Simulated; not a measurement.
# Pt_B (0) in a 54-atom cell of BP (F-43m), part 2 of 3

How does the lattice of BP (F-43m) respond to Pt_B at charge 0, and which states lie at the filling edge? The model is a cell of 54 host atoms with 1 B taken out and 1 Pt put in.

Plane-wave PAW DFT, r2SCAN and PBEsol; relaxation and single points of a defect supercell.

So far: Set-up; Geometry, r2SCAN.

### Step 2. Geometry, r2SCAN (continued)

Level of this step: plane-wave PAW DFT, r2SCAN; relaxation of all atoms of a defect supercell; PAW set soft_1.

Step by step:

```tsv
step	energy less that of the first step (eV)	largest force component (eV/Å)
1	0.0000	8.1859
2	-5.7494	2.1490
3	-6.8122	0.1552
4	-6.8240	0.0588
5	-6.8250	0.0239
6	-6.8251	0.0101
7	-6.8252	0.0077
8	-6.8252	0.0068
```

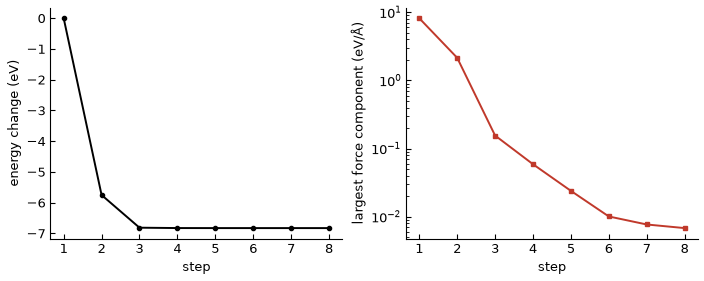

Energy and largest force along the relaxation.

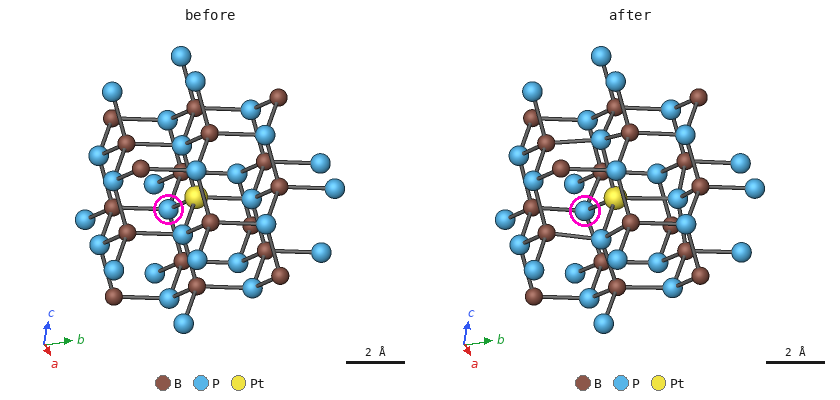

Before and after: the atoms that start within 5 Å of the centre. P22, which moves most, is ringed if it is among them.

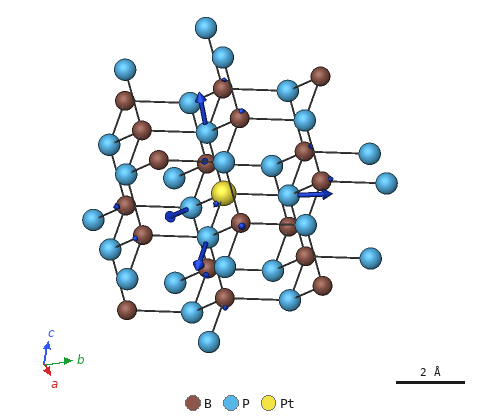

Displacements in the relaxation from the typed sites near the centre, exaggerated, the mean shift taken out; the longest in the cell stands for 0.27 Å.

The atoms that moved most (Å, from the sites as typed, ahead of the random displacement, the mean shift of all atoms taken out):

```tsv
atom	dx	dy	dz	length
P22	-0.151	-0.155	-0.155	0.267
P40	-0.144	0.157	0.155	0.264
P28	0.139	-0.117	0.119	0.218
P24	0.137	0.118	-0.116	0.215
B11	-0.002	0.030	0.029	0.042
Pt47	-0.042	0.001	0.004	0.042
B45	-0.028	-0.028	-0.002	0.040
B41	-0.028	-0.002	-0.028	0.040
```

The largest force component ends at 0.0068 eV/Å, within the tolerance of 0.02 eV/Å. The energy fell by 6.83 eV, counted from the randomly displaced start.

Neighbours of Pt47 at the end:

```tsv
atom	distance (Å)
P40	2.201
P28	2.204
P24	2.205
P22	2.210
B9	3.207
B5	3.210
B45	3.219
B41	3.221
B51	3.221
B37	3.224
B11	3.246
B29	3.249
B35	3.263
B25	3.264
B53	3.266
B43	3.267
```

### Step 3. Single point

This run also reports how far each state near the gap is spread, and the spin density at the nuclei.

File q0_M1.point/input.yaml:

```yaml
crystal:
  checkpoint: "../q0_M1.relax.run"
  host: checkpoint
basis:
  ecutwfc: 500
  xc_grid: 2
hamiltonian:
  xc: r2scan
  pseudopotentials: { kind: paw, paw: { folder: soft_1 } }
kpoints:
  mp_grid: { grid: [2, 2, 2], shift: [0.5, 0.5, 0.5] }
magnetization:
  spin_polarized: true
  initial_magnetization: 1
  spin_locking: { lock_magnetization: hard }
scf:
  occupations: { method: fixed }
  max_iter: 80
output:
  forces: true
  eigenvalues: true
  charged_corrections:
    epsilon: 9.31
    static_epsilon: 9.42
    defect_position: [0.666667, 0.333333, 0.666667]
  eigenstates: { localisation: true }
  populations: true
  efg: {}
checkpoint:
  read: "../q0_M1.relax.run"
  write: "../q0_M1.point.run"
  compress: false
  write_wavefunctions: false
  write_every: 100000
```

The run is started by

```
> dft run input.yaml --threads 4 --pin off --max-ram 7536MiB --backend cpu --events-out ev --progress --plain --runs-dir out
```

Numbers of over 12 decimals in the logs are rounded to 6 here.

What it wrote:

```text
[...]
crystal.checkpoint: the structure is that of <dir>, a `relax` run, at its step 8: its result, under r2scan at a charge of 0 e; 54 atoms read, 0 with a starting moment; crystal.structure_sha256 for this input is
Pt: output.efg is read without spin–orbit coupling, which moves field gradients at and beside such atoms by some per cent and up to a factor of two; PAW files take it under magnetization.noncollinear and magnetization.spin_orbit
[...]
Crystal: 54 atoms, lattice volume = 630.129 Å³
Basis set: ecut = 500 eV, 16049 PW (Γ), exchange–correlation on 144×144×144 points (8 copies of the dense FFT grid, shifted against one another)
Bands: 170, of which v1, the nominal top of the filled ones, is band 116 counted from 1 (115 counted from 0)
Symmetry: 1 space group operations
[...]
k-points: 4 of 8 (time reversal used)
[...]
Stability of the state it starts from, as read at its close in the collinear treatment: not read, because the mixer in use, unlike msr1, does not test its closes by its own steps (another_mixer); its run was given moments
Starting moments: Σ|m| = 1 μB on 54 of 54 sites; this step starts from the density that it was given
[...]
SCF iter   1: F=—  HF=-37128.736220 eV  |F-HF|=—  |Δ(HF+E_count)|=         —  Δρ=4.13e-7 (↑4.12e-7 ↓4.13e-7)  dr2=3.70e-9  dr2_τ=4.04e-11  dr2_m=1.24e-11  M=1.000 μB ∫|m|=1.087 μB  β_m=1.20  ethr=5.11e-12  ⟨swp⟩=3.2  Hψ=3222  notcnv=0
[...]
SCF iter   2: F=-37128.736220 eV  HF=-37128.736220 eV  |F-HF|=1.08e-9  |Δ(HF+E_count)|=  9.24e-10  Δρ=3.17e-7 (↑3.17e-7 ↓3.17e-7)  dr2=2.25e-9  dr2_τ=2.23e-11  dr2_m=3.88e-12  M=1.000 μB ∫|m|=1.087 μB  ethr=1.60e-12  ⟨swp⟩=2.0  Hψ=2316  notcnv=0
SCF 1 converged in 2 iterations: F = -37128.736220 eV  dr2 = 2.25e-9
[...]
this state was not tested for a lower state beside it, because the mixer in use, unlike msr1, does not test its closes by its own steps (another_mixer; see scf.mixing.algorithm and scf.lower_state_search)
SCF converged after 2 iterations
Magnetization: 1.0000 μB (116.0000 up, 115.0000 down)
Absolute magnetization: 1.0899 μB (∫|ρ↑−ρ↓|, with the PAW one-centre terms)
[...]
Per-site moments (μB) at R_I (Å): [(0.00024657, 0.808960), (0.00505529, 0.801532), (-0.000440952, 0.809204), [... 51 left out ...]
Free energy (F): -37128.736220 eV
[...]
Internal energy: -37128.736220 eV  (E = F + TS)
E sigma→0 (E₀):  -37128.736220 eV
Fermi energy:    10.925869 (↑ 11.046048, ↓ 10.667271) eV
[...]
--- Forces (eV/Å), atoms counted from 1 ---
  atom   1  B      0.00034093    -0.00105574    -0.00053077
  atom   2  P      0.00020829    -0.00177707    -0.00023080
  [... 19 atoms left out ...]
  atom  22  P      0.00354396     0.00251928     0.00296175
  [... 1 atom left out ...]
  atom  24  P      0.00172115     0.00134989    -0.00353843
  atom  25  B     -0.00080697    -0.00030323     0.00018054
  [... 2 atoms left out ...]
  atom  28  P     -0.00219586    -0.00285779     0.00463120
  [... 8 atoms left out ...]
  atom  37  B     -0.00145719    -0.00139206     0.00135478
  [... 2 atoms left out ...]
  atom  40  P      0.00251187    -0.00667482     0.00117111
  [... 2 atoms left out ...]
  atom  43  B      0.00095271    -0.00002357     0.00105680
  [... 3 atoms left out ...]
  atom  47  Pt    -0.00492677     0.00217843    -0.00101310
  [... 3 atoms left out ...]
  atom  51  B      0.00038856     0.00329769    -0.00241991
  [... 1 atom left out ...]
  atom  53  B      0.00022947     0.00125182     0.00022738
  [... 1 atom left out ...]
  max |Σ_I F_I| component: 6.51e-3 eV/Å
--- PAW observables at the nuclei: V_zz in 10²¹ V/m², potentials from the cell's mean, atoms counted from 1 ---
  [... 42 lines on atoms farther from the defect left out ...]
  atom  22  P  V_zz =    -1.431437   η = 0.2472   by run symmetry: allowed
            electrostatic potential = -1496.180027 V   contact ρ = 16083.732276 e/Å³   contact ρ_s (e/Å³): all electrons +0.632673, valence +0.567023
  [... 2 lines on atoms farther from the defect left out ...]
  atom  24  P  V_zz =    +2.317524   η = 0.2704   by run symmetry: allowed
[...]
atom  25  B  V_zz =    -0.091067   η = 0.2333   by run symmetry: allowed
[...]
atom  28  P  V_zz =    +2.215456   η = 0.2911   by run symmetry: allowed
[...]
atom  37  B  V_zz =    +0.114891   η = 0.5074   by run symmetry: allowed
[...]
atom  40  P  V_zz =    -0.768221   η = 0.1001   by run symmetry: allowed
[...]
atom  43  B  V_zz =    -0.143206   η = 0.3919   by run symmetry: allowed
[...]
atom  47  Pt V_zz =   +23.713839   η = 0.8960   by run symmetry: allowed
[...]
atom  51  B  V_zz =    +0.114364   η = 0.4759   by run symmetry: allowed
[...]
atom  53  B  V_zz =    -0.145360   η = 0.3893   by run symmetry: allowed
[...]
--- Band table (eV; the first three rows and the last of 8) ---
[...]
[... further k-points left out ...]
--- Löwdin populations: 54 sites ---
  site symbol       q [e]    m [muB]
     0      B      3.6359     0.0007
     1      P      4.2791     0.0056
  [... 19 atoms left out ...]
    21      P      4.5251     0.2905
  [... 1 atom left out ...]
    23      P      4.4274     0.0351
    24      B      3.6585     0.0124
  [... 2 atoms left out ...]
    27      P      4.4304     0.0408
  [... 8 atoms left out ...]
    36      B      3.6553     0.0039
  [... 2 atoms left out ...]
    39      P      4.4817     0.1412
  [... 2 atoms left out ...]
    42      B      3.6631     0.0225
  [... 3 atoms left out ...]
    46     Pt     17.5888     0.1623
  [... 3 atoms left out ...]
    50      B      3.6552     0.0034
  [... 1 atom left out ...]
    52      B      3.6631     0.0224
  [... 1 atom left out ...]
  spilling = 0.008995 (of n_electrons = 231.000000)
```

Run time: 47 s. Hardware: 4 threads of Arm Neoverse V2, shared host; peak memory 3.1 GiB.

From eigenstates.tsv, first k-point; energies on the run's zero. The participation number counts the atoms that a state is spread over, of 54; bands count from 0.

```tsv
spin	band	energy (eV)	occupation	participation	largest share on	share
down	109	8.408	1.00	46.4	P22	0.04
down	110	8.415	1.00	46.1	B29	0.04
down	111	8.468	1.00	46.0	P48	0.03
down	112	9.151	1.00	44.8	B39	0.03
down	113	9.151	1.00	44.8	B31	0.03
down	114	10.667	1.00	9.3	Pt47	0.23
down	115	11.237	0.00	11.2	Pt47	0.20
down	116	11.243	0.00	11.1	Pt47	0.21
down	117	11.625	0.00	51.5	P14	0.03
down	118	11.633	0.00	51.3	P32	0.03
down	119	11.637	0.00	51.2	Pt47	0.03
up	110	8.392	1.00	46.9	P22	0.03
up	111	8.437	1.00	44.7	P48	0.04
up	112	9.127	1.00	44.4	B39	0.03
up	113	9.138	1.00	44.7	B31	0.03
up	114	10.268	1.00	9.2	Pt47	0.23
up	115	11.046	1.00	10.7	Pt47	0.21
up	116	11.187	0.00	10.7	Pt47	0.21
up	117	11.603	0.00	51.7	P14	0.03
up	118	11.614	0.00	52.0	P18	0.03
up	119	11.618	0.00	51.7	P32	0.03
up	120	11.864	0.00	46.1	P46	0.03
```

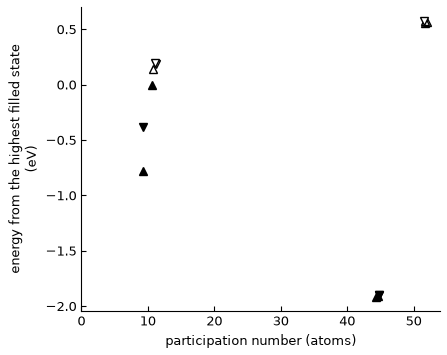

States next to the filling edge at the first k-point: energy against spread. Filled marks are occupied, open marks empty; triangles up and down are the spins.

Löwdin populations of the atoms near the centre, and their excess over far atoms of the same element, which can also hold differences between inequivalent host sites (the log counts sites from 0):

```tsv
atom	distance from the centre (Å)	electrons	excess
Pt47	0.05	17.589	-
P24	2.17	4.427	0.140
P28	2.18	4.430	0.143
P40	2.22	4.482	0.194
P22	2.24	4.525	0.238
B37	3.21	3.655	0.020
B43	3.23	3.663	0.028
B25	3.23	3.659	0.024
```

The largest moments in the atoms' spheres: Pt47 0.12, P22 0.08, P40 0.04, P4 0.02, B11 0.02, B53 0.02 μB.

Isotropic hyperfine couplings from the contact spin densities (Fermi contact term with core polarisation, no dipolar part), the largest:

```tsv
atom	isotope	distance from the centre (Å)	contact spin density (e/Å³)	A (MHz)
Pt47	195Pt	0.05	-1.80	-260.3
P22	31P	2.24	0.633	169.8
P4	31P	4.94	0.343	92.1
P34	31P	4.94	0.284	76.1
P20	31P	4.93	0.279	74.9
P40	31P	2.22	0.266	71.3
P52	31P	3.76	0.0450	12.1
P38	31P	3.77	0.0446	12.0
P28	31P	2.18	0.0414	11.1
B43	11B	3.23	0.0520	11.0
```

### Step 4. Single point, PBEsol

PBEsol on the same structure is run to see how far the result rests on the functional, though not on the errors that semilocal functionals share.

File q0_M1.pbesol/input.yaml:

```yaml
crystal:
  checkpoint: "../q0_M1.relax.run"
  host: checkpoint
basis:
  ecutwfc: 420
  xc_grid: 2
hamiltonian:
  xc: pbesol
  pseudopotentials: { kind: paw, paw: { folder: soft_1 }, xc_functional: pbe }
kpoints:
  mp_grid: { grid: [2, 2, 2], shift: [0.5, 0.5, 0.5] }
magnetization:
  spin_polarized: true
  initial_magnetization: 1
  spin_locking: { lock_magnetization: hard }
scf:
  occupations: { method: fermi_dirac, width: 0.01 }
  max_iter: 80
output:
  forces: true
  eigenvalues: true
  charged_corrections:
    epsilon: 9.31
    static_epsilon: 9.42
    defect_position: [0.666667, 0.333333, 0.666667]
checkpoint:
  write: "../q0_M1.pbesol.run"
  compress: false
  write_wavefunctions: false
  write_every: 100000
```

What it wrote:

```text
[...]
Crystal: 54 atoms, lattice volume = 630.129 Å³
Basis set: ecut = 420 eV, 12339 PW (Γ), exchange–correlation on 144×144×144 points (8 copies of the dense FFT grid, shifted against one another)
Bands: 170, of which v1, the nominal top of the filled ones, is band 116 counted from 1 (115 counted from 0)
Symmetry: 1 space group operations
[...]
k-points: 4 of 8 (time reversal used)
[...]
Starting moments: Σ|m| = 1 μB on 54 of 54 sites
[...]
SCF iter   1: F=—  HF=-36135.108751 eV  |F-HF|=—  |Δ(HF+E_count)|=         —  Δρ=3.72e-2 (↑3.69e-2 ↓3.72e-2)  dr2=3.73e1  dr2_m=1.41e-3  M=1.000 μB ∫|m|=1.000 μB  β_m=0.30  ethr=3.10e-3  ⟨swp⟩=8.0  Hψ=7381  notcnv=0  defer=112
[...]
spin=Collinear: Kerker preconditioning applied to the charge; magnetization (m = ρ↑ − ρ↓) channel mixes plain (no charge-response kernel on spin).
[...]
atom   1  B     -0.00131144     0.00335717     0.00161748
  atom   2  P     -0.04772662     0.09450742     0.02346618
  [... 19 atoms left out ...]
  atom  22  P     -0.10068100    -0.06829079    -0.06973172
  [... 1 atom left out ...]
  atom  24  P     -0.01326152     0.15822030    -0.08147288
  atom  25  B     -0.00180719    -0.07692391    -0.00001572
  [... 2 atoms left out ...]
  atom  28  P     -0.01517973    -0.08715905     0.16345016
  [... 8 atoms left out ...]
  atom  37  B     -0.00598050    -0.01833403     0.00380942
  [... 2 atoms left out ...]
  atom  40  P     -0.04878700     0.02864685     0.03440229
  [... 2 atoms left out ...]
  atom  43  B     -0.00116361    -0.01035014     0.05536582
  [... 3 atoms left out ...]
  atom  47  Pt     0.07307562    -0.04969132    -0.05987786
  [... 3 atoms left out ...]
  atom  51  B     -0.00595655     0.00956417    -0.02159822
  [... 1 atom left out ...]
  atom  53  B     -0.00167335     0.05648264    -0.00933524
  [... 1 atom left out ...]
  max |Σ_I F_I| component: 3.61e-6 eV/Å
--- Band table (eV; the first three rows and the last of 8) ---
[...]
[... further k-points left out ...]
[key lines of the parts left out:]
SCF converged after 11 iterations
Magnetization: 1.0000 μB (116.0000 up, 115.0000 down)
Free energy (F): -36356.557588 eV
Fermi energy:    10.623594 (↑ 10.662673, ↓ 10.509137) eV
```

It took 68 s on 4 threads; peak memory 2.5 GiB; 4.4 min of CPU time.

The column dr2 measures how far the density is from self-consistency, as an energy; F and HF (Harris–Foulkes) agree once it is small.

Under PBEsol at a 2×2×2 shifted mesh the largest force component on this structure is 0.16 eV/Å, so it isn't at rest in these settings.

The largest moments in the atoms' spheres: Pt47 0.12, P22 0.07, P40 0.03, P28 0.02, P24 0.02, B11 0.02 μB.

[end of part 2 of 3]

[Logs are printed without paths, hosts, clocks, repeated set-up lines and the standing remarks that a program may print on its own settings, such as how far it seeks lower states.]

[Hosts, paths, dates, database ids (printed as entryN), source tags and the programs' standing remarks are cut or masked in the printed files.]

[A defect's name tells the site on which it was built; relaxed atoms can leave that site.]

[For some hosts the program warned that the k-mesh of the response run may be too coarse for force constants and the static dielectric constant; such warnings are not shown here.]
